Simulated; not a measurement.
# Single-point calculation, with input and output: KMnF4

The run: single-point calculation of KMnF4 (6 atoms in the cell). Method and program: DFT, PBE, dispersion d3bj, plane waves, PAW, spin-polarised.

The structure derives from a Materials Project entry. Figures and captions count atoms from 1; the log counts them from 0 in places.

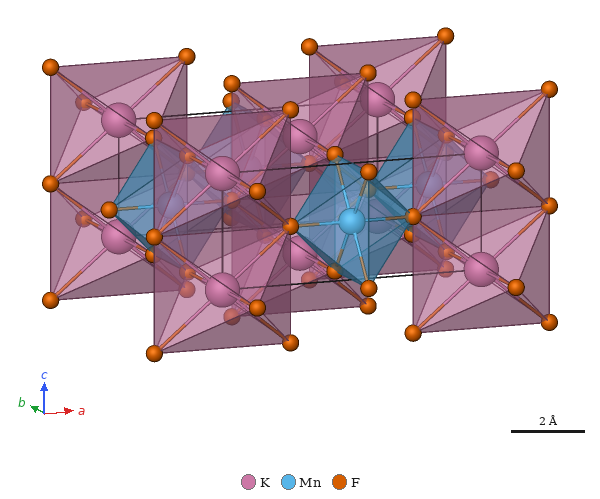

The input geometry (polyhedral view of the cell 2 times as large as that of the calculation, set on its symmetry axes, seen slightly off an axis; polyhedra are completed across the faces of the cell).

The input:
```yaml
crystal:
  lattice:
    - [3.8159509729, -3.8953937289, 0.0]
    - [3.8159509729, 3.8953937289, 0.0]
    - [0.0, 0.0, 3.2655656705]
  atoms:
    - { symbol: K, position: [0.0, 0.0, 0.0] }
    - { symbol: Mn, position: [0.5, 0.5, 0.5], spin: 3.44 }
    - { symbol: F, position: [0.6632139717, 0.3367860283, 0.0] }
    - { symbol: F, position: [0.3367860283, 0.6632139717, 0.0] }
    - { symbol: F, position: [0.2631250561, 0.2631250561, 0.5] }
    - { symbol: F, position: [0.7368749439, 0.7368749439, 0.5] }
basis:
  ecutwfc: 420
  xc_grid: 4
kpoints:
  mp_grid: { grid: [6, 6, 10] }
hamiltonian:
  xc: pbe
  dispersion: d3bj
scf:
  occupations: { method: gaussian, width: 0.02 }
output:
  forces: true
  eigenvalues: true
  stress: true
magnetization:
  spin_polarized: true
```

Run on 2 threads of Arm Neoverse V1, 24 GiB of memory available, shared host.

Launch command:
```bash
dft run input.yaml --threads 2 --pin off --max-ram 5120MiB --backend cpu --events-out ev --progress --plain --runs-dir out
```

Log:
```
Engine: dft, aarch64-unknown-linux-gnu
Pseudopotentials: kind: paw
Pseudopotential: K, paw, valence charge 9, recommended cutoff 420 eV (normal), K.paw
Pseudopotential: Mn, paw, valence charge 15, recommended cutoff 420 eV (normal), Mn.paw
Pseudopotential: F, paw, valence charge 7, recommended cutoff 420 eV (normal), F.paw
Functional definition: PBE
  parameter kappa = 0.804
  parameter beta = 0.06672455060314922
  exchange = pbe_x(kappa = kappa, mu = beta*pi^2/3)
  correlation = pbe_c(beta = beta)
Crystal: 6 atoms, lattice volume = 97.083 Å³
Basis set: ecut = 420 eV, 1891 PW (Γ), exchange–correlation on 160×160×96 points (64 copies of the dense FFT grid, shifted against one another)
Bands: 34, of which v1, the nominal top of the filled ones, is band 26 counted from 1 (25 counted from 0)
Symmetry: 8 space group operations
Space group: Cmmm (ITA 65), of the structure as read, at distance tolerance 4.6e-5 Å
Magnetic group: BNS 65.481 (UNI 579), of the structure as read, at distance tolerance 4.6e-5 Å
k-points: 78 of 360
Non-local potential: K, projectors of the file, l = 0: 3, l = 1: 2, l = 2: 2
Non-local potential: Mn, projectors of the file, l = 0: 3, l = 1: 2, l = 2: 3, l = 3: 1
Non-local potential: F, projectors of the file, l = 0: 2, l = 1: 2, l = 2: 1
PAW form: soft (Blöchl's): semilocal exchange-correlation on the pseudo side does not see the compensation charge
PAW one-centre angular grid: K, 110 points (default); XC on 64 Gauss nodes
PAW one-centre angular grid: Mn, 590 points (default); XC on 64 Gauss nodes
PAW one-centre angular grid: F, 110 points (default); XC on 64 Gauss nodes
Initial density: superposition of atomic densities (chi_scale 0.1, normalization cell, long waves kept (reshape's long-wave potential 0.05 eV rms))
Starting moments: Σ|m| = 3.44 μB on 1 of 6 sites
Initial wavefunctions: pseudopotential atomic-orbital guess
Functional: x = pbe(κ = 0.804, μ = 0.2195149727645171), c = pbe(β = 0.06672455060314922)
SCF iter   1: F=—  HF=-8680.561289 eV  |F-HF|=—  |Δ(HF+E_count)|=         —  Δρ=1.21e-1 (↑1.15e-1 ↓1.21e-1)  dr2=4.83e1  dr2_m=2.52e-1  M=3.212 μB ∫|m|=3.361 μB  β_m=0.30  ethr=3.10e-3  ⟨swp⟩=8.1  Hψ=24390  notcnv=0
Mixer restart at iter 1: flushing history
preconditioner: auto → none  [metal: Δε(μ)=0.002 eV  Ē_g=12.512 eV  σ=0.020 eV  W_gap=0.05  n_scr=22 (ndim 8)  ℏωp=24.4 eV  f_vac=0.161  D(μ)=2.78/eV (n_scr^D=18)  sad-step TF]
SCF iter   2: F=—  HF=-8676.627115 eV  |F-HF|=—  |Δ(HF+E_count)|=    3.93e0  Δρ=5.42e-2 (↑5.42e-2 ↓2.81e-2)  dr2=4.35e0  dr2_m=8.94e-1  M=4.000 μB ∫|m|=4.087 μB  β_m=0.33  ethr=3.10e-3  ⟨swp⟩=4.0  Hψ=12885  notcnv=0  defer=538
preconditioner: auto → Resta (q_TF=auto, 2.459 Å⁻¹)  ε∞=4.2  [insulator: Δε(μ)=0.234 eV  Ē_g=13.665 eV  σ=0.020 eV  W_gap=1.00  n_scr=22 (ndim 8)  ℏωp=24.4 eV  f_vac=0.164  D(μ)=0.00/eV (n_scr^D=0)  ε∞_Penn≈4.2]
spin=Collinear: Resta preconditioning applied to the charge; magnetization (m = ρ↑ − ρ↓) channel mixes plain (no charge-response kernel on spin).
SCF iter   3: F=—  HF=-8675.590476 eV  |F-HF|=—  |Δ(HF+E_count)|=    1.04e0  Δρ=2.97e-2 (↑2.97e-2 ↓1.97e-2)  dr2=1.40e0  dr2_m=3.44e-1  M=4.000 μB ∫|m|=4.084 μB  β_m=0.57  ethr=3.10e-3  ⟨swp⟩=2.5  Hψ=9981  notcnv=0  defer=508
SCF iter   4: F=—  HF=-8675.056086 eV  |F-HF|=—  |Δ(HF+E_count)|=   5.34e-1  Δρ=1.12e-2 (↑8.25e-3 ↓1.12e-2)  dr2=2.95e-1  dr2_m=1.82e-2  M=4.000 μB ∫|m|=4.086 μB  β_m=0.60  ethr=2.70e-3  ⟨swp⟩=3.0  Hψ=10862  notcnv=0  defer=500
SCF iter   5: F=—  HF=-8675.031576 eV  |F-HF|=—  |Δ(HF+E_count)|=   2.45e-2  Δρ=6.34e-3 (↑3.44e-3 ↓6.34e-3)  dr2=1.07e-1  dr2_m=4.61e-3  M=4.000 μB ∫|m|=4.084 μB  β_m=0.72  ethr=5.67e-4  ⟨swp⟩=3.1  Hψ=9969  notcnv=0  defer=490
SCF iter   6: F=—  HF=-8675.020549 eV  |F-HF|=—  |Δ(HF+E_count)|=   1.10e-2  Δρ=1.81e-3 (↑1.81e-3 ↓1.62e-3)  dr2=8.46e-3  dr2_m=6.71e-4  M=4.000 μB ∫|m|=4.087 μB  β_m=0.78  ethr=2.05e-4  ⟨swp⟩=2.7  Hψ=8474  notcnv=0  defer=490
SCF iter   7: F=—  HF=-8675.021770 eV  |F-HF|=—  |Δ(HF+E_count)|=   1.22e-3  Δρ=8.37e-4 (↑7.73e-4 ↓8.37e-4)  dr2=1.74e-3  dr2_m=2.47e-5  M=4.000 μB ∫|m|=4.088 μB  β_m=0.80  ethr=1.63e-5  ⟨swp⟩=2.1  Hψ=9589  notcnv=0  defer=490
SCF iter   8: F=—  HF=-8675.022414 eV  |F-HF|=—  |Δ(HF+E_count)|=   6.43e-4  Δρ=4.70e-4 (↑4.20e-4 ↓4.70e-4)  dr2=7.17e-4  dr2_m=8.84e-6  M=4.000 μB ∫|m|=4.088 μB  β_m=0.86  ethr=3.34e-6  ⟨swp⟩=2.0  Hψ=8267  notcnv=0  defer=490
SCF iter   9: F=—  HF=-8675.022442 eV  |F-HF|=—  |Δ(HF+E_count)|=   2.82e-5  Δρ=2.81e-4 (↑2.27e-4 ↓2.81e-4)  dr2=4.07e-5  dr2_m=4.86e-5  M=4.000 μB ∫|m|=4.088 μB  β_m=0.86  ethr=1.38e-6  ⟨swp⟩=2.0  Hψ=9956  notcnv=0  defer=490
SCF iter  10: F=—  HF=-8675.022351 eV  |F-HF|=—  |Δ(HF+E_count)|=   9.07e-5  Δρ=5.44e-5 (↑5.44e-5 ↓4.87e-5)  dr2=9.82e-6  dr2_m=3.34e-7  M=4.000 μB ∫|m|=4.088 μB  β_m=0.90  ethr=7.83e-8  ⟨swp⟩=2.1  Hψ=7827  notcnv=0  defer=490
SCF iter  11: F=—  HF=-8675.022351 eV  |F-HF|=—  |Δ(HF+E_count)|=   2.51e-7  Δρ=2.03e-5 (↑2.03e-5 ↓1.63e-5)  dr2=9.78e-7  dr2_m=7.92e-9  M=4.000 μB ∫|m|=4.088 μB  β_m=0.80  ethr=1.89e-8  ⟨swp⟩=2.0  Hψ=8950  notcnv=0  defer=490
SCF iter  12: F=—  HF=-8675.022351 eV  |F-HF|=—  |Δ(HF+E_count)|=   1.09e-7  Δρ=2.62e-6 (↑2.62e-6 ↓2.62e-6)  dr2=2.77e-8  dr2_m=1.59e-9  M=4.000 μB ∫|m|=4.088 μB  β_m=0.90  ethr=1.88e-9  ⟨swp⟩=2.5  Hψ=8865  notcnv=0  defer=490
SCF iter  13: F=-8675.022351 eV  HF=-8675.022351 eV  |F-HF|=1.46e-9  |Δ(HF+E_count)|=   3.75e-8  Δρ=1.18e-6 (↑1.18e-6 ↓1.06e-6)  dr2=4.35e-9  dr2_m=5.02e-11  M=4.000 μB ∫|m|=4.088 μB  ethr=5.33e-11  ⟨swp⟩=9.4  Hψ=25338  notcnv=0
SCF 1 converged in 13 iterations: F = -8675.022351 eV  dr2 = 4.35e-9
  greatest PAW one-centre occupation: 1.001 electrons in one spin orbital (limit 2), on the Mn atom at site 1 (counted from 0), in its partial waves of l = 1
```

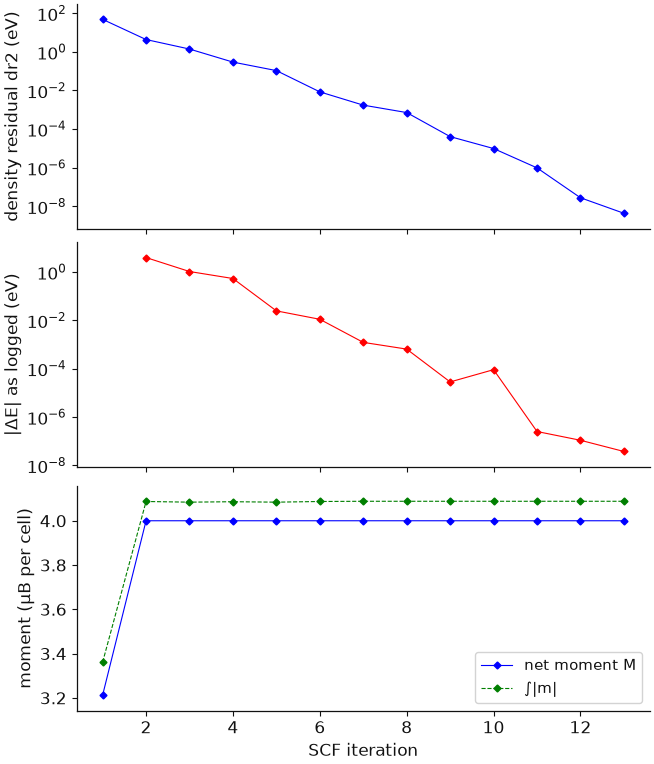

Convergence of the self-consistent field: density residual dr2, size of the energy change and magnetic moment against the SCF iteration. The residual falls at every step. The net moment goes from 3.2 to 4.0 μB per cell.

```
SCF converged after 13 iterations
Magnetization: 4.0000 μB (28.0000 up, 24.0000 down)
Absolute magnetization: 4.0946 μB (∫|ρ↑−ρ↓|, with the PAW one-centre terms)
Spin contamination: 0.0218 ħ² per cell (⟨S²⟩ above its minimum at these occupations)
Per-site moments (μB) at R_I (Å): [(0.0006716107811498744, 1.0676201794836924), (3.131468878190877, 0.7457201174204413), (0.06870601917327722, 0.8536715416349744), (0.06870601917327716, 0.8536715416349744), (0.037170839695729506, 0.7457201174204413), (0.03717083969572947, 0.7457201174204413)]
Free energy (F): -8675.022351 eV
Harris-Foulkes:  -8675.022351 eV  (|F-HF|=1.46e-9)
Internal energy: -8675.022351 eV  (E = F + TS)
E sigma→0 (E₀):  -8675.022351 eV
Fermi energy:    3.835348 eV
--- Per-component energies (eV) ---
  E_band       = -689.900699
  E_kinetic    = 1375.790188
  E_local      = -6609.815845  (includes V_loc(G=0)·N_el)
  E_nonlocal   = 551.816625
  E_hartree    = 2649.463703
  E_xc         = -565.778774
  E_vxc        = -716.304072  (∫ρ·V_xc dr)
  E_paw        = -2884.102704  (= ΣΔE_a)
  E_vpaw       = -590.321806  (= ΣTr[D̂ρ^β])
  E_aug_tail   = 0.008175  (compensation charges beyond the density's cutoff)
  E_ewald      = -3191.835929
  E_disp       = -0.567788  (pairwise vdW)
  E_smearing   = -0.000000  (= −TS)
  E_closure    = -0.000000  (closes the sum)
  Σ components = -8675.022351   (vs F -8675.022351, Δ=0.00e0)
--- Forces (eV/Å), atoms counted from 1 ---
  atom   1  K      0.00000000     0.00000000     0.00000000
  atom   2  Mn    -0.00000000     0.00000000     0.00000000
  atom   3  F      0.00000000     0.00256856     0.00000000
  atom   4  F      0.00000000    -0.00256856     0.00000000
  atom   5  F     -0.01103394     0.00000000     0.00000000
  atom   6  F      0.01103394     0.00000000     0.00000000
  max |Σ_I F_I| component: 3.47e-18 eV/Å
--- Stress (GPa, compression-positive) ---
        0.103630       0.000000       0.000000
        0.000000       0.057916       0.000000
        0.000000       0.000000      -0.054903
  P = ⅓ Tr σ = 0.0355 GPa (0.355 kbar)
--- Band table (eV; the first three rows and the last of 156) ---
  k-point 0 ↑: bands = ["-78.3616", "-47.2709", "-46.9732", "-46.9430", "-24.9919", "-19.6293", "-19.2167", "-19.1274", "-18.9450", "-8.4589", "-8.3825", "-8.1832", "-2.8679", "-2.4379", "-2.1797", "-1.9979", "-1.2789", "-1.0912", "-0.9888", "-0.3805", "0.1255", "0.1787", "0.2067", "0.5789", "1.5543", "1.9145", "1.9904", "3.5957", "4.2073", "7.7318", "10.7206", "11.3096", "11.5503", "13.6966"]
  k-point 1 ↑: bands = ["-78.3615", "-47.2708", "-46.9754", "-46.9426", "-24.9806", "-19.6109", "-19.2096", "-19.1282", "-18.9493", "-8.4481", "-8.3794", "-8.2721", "-2.8360", "-2.3739", "-2.1477", "-1.9501", "-1.4778", "-1.1408", "-1.0007", "-0.3837", "0.0537", "0.1771", "0.2131", "0.5435", "1.6111", "1.9253", "1.9826", "3.4753", "4.2506", "7.9615", "10.9706", "11.3713", "11.5882", "13.7720"]
  k-point 2 ↑: bands = ["-78.3612", "-47.2704", "-46.9813", "-46.9417", "-24.9506", "-19.5615", "-19.1911", "-19.1311", "-18.9604", "-8.4959", "-8.4196", "-8.3720", "-2.7617", "-2.1997", "-2.0452", "-1.8154", "-1.7617", "-1.5088", "-0.9921", "-0.4013", "-0.1929", "0.1989", "0.3003", "0.4384", "1.6584", "1.9583", "1.9655", "3.2094", "4.3540", "8.6001", "11.5027", "11.5510", "11.6563", "13.7586"]
  k-point 77 ↓: bands = ["-74.1946", "-43.7935", "-42.7351", "-42.4664", "-24.8691", "-19.3280", "-19.0649", "-19.0084", "-18.8595", "-9.0351", "-8.3646", "-8.3403", "-2.3151", "-1.7808", "-1.6035", "-1.5725", "-1.4876", "-1.1954", "-0.4347", "-0.2564", "-0.1112", "0.1727", "0.2710", "0.6708", "5.3415", "5.3727", "5.5319", "6.2290", "6.6042", "10.5675", "11.9910", "13.3009", "13.7505", "13.7714"]
```

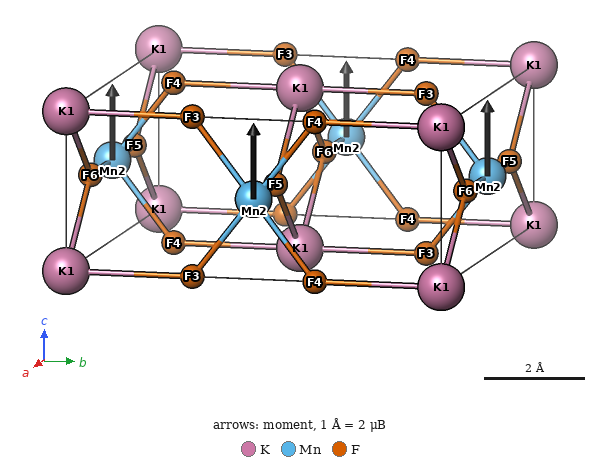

Magnetic moments of the sites as black arrows (ball-and-stick view of the cell 2 times as large as that of the calculation, set on its symmetry axes, seen slightly off an axis; atoms are numbered from 1 in the order of the input); small moments hardly show. The run is collinear, so the axis drawn is arbitrary. Site moments: Mn2 (3.13 μB); F3, F4 (0.07 μB). They are counted near the atoms and needn't add up to the moment of the cell.

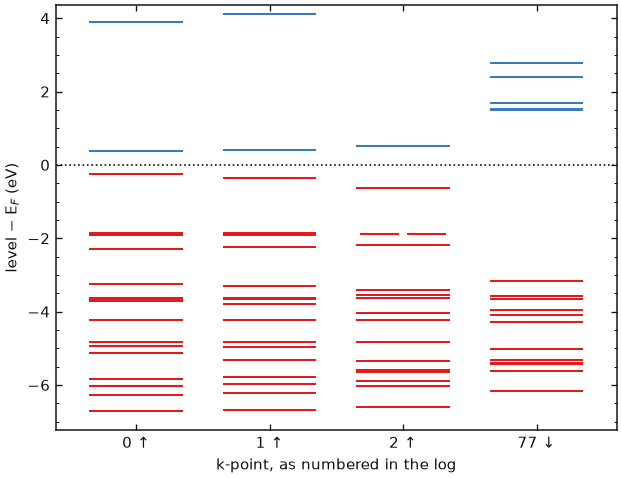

Kohn–Sham levels near the Fermi level (dotted) at the few k-points that the log prints; levels within 0.02 eV of each other stand side by side. Among these points the highest filled and lowest empty levels are 0.61 eV apart; the gap on the full mesh, 0.47 eV, has an edge at a point that isn't printed.

Results in brief:

```json
{"quantity": "outcome", "value": "converged"}
{"quantity": "space group (tolerance 0.01 Å)", "value": "Cmmm (65)"}
{"quantity": "electrons treated", "value": "52"}
{"quantity": "free energy", "value": "−8675.0224 eV"}
{"quantity": "Fermi energy", "value": "3.835 eV"}
{"quantity": "gap on the k-point mesh", "value": "0.47 eV"}
{"quantity": "net moment of the cell", "value": "4.00 μB"}
{"quantity": "integrated absolute moment", "value": "4.09 μB"}
{"quantity": "pressure", "value": "0.04 GPa"}
{"quantity": "largest force (length of the vector)", "value": "0.011 eV/Å"}
{"quantity": "wall time", "value": "24 s (CPU time 47 s)"}
{"quantity": "peak memory", "value": "0.72 GiB"}
```

Notes:

Settings chosen away from the usual ones: basis.xc_grid set to 4. Semilocal DFT without U tends to delocalise the d electrons of such compounds and to underestimate the gap.
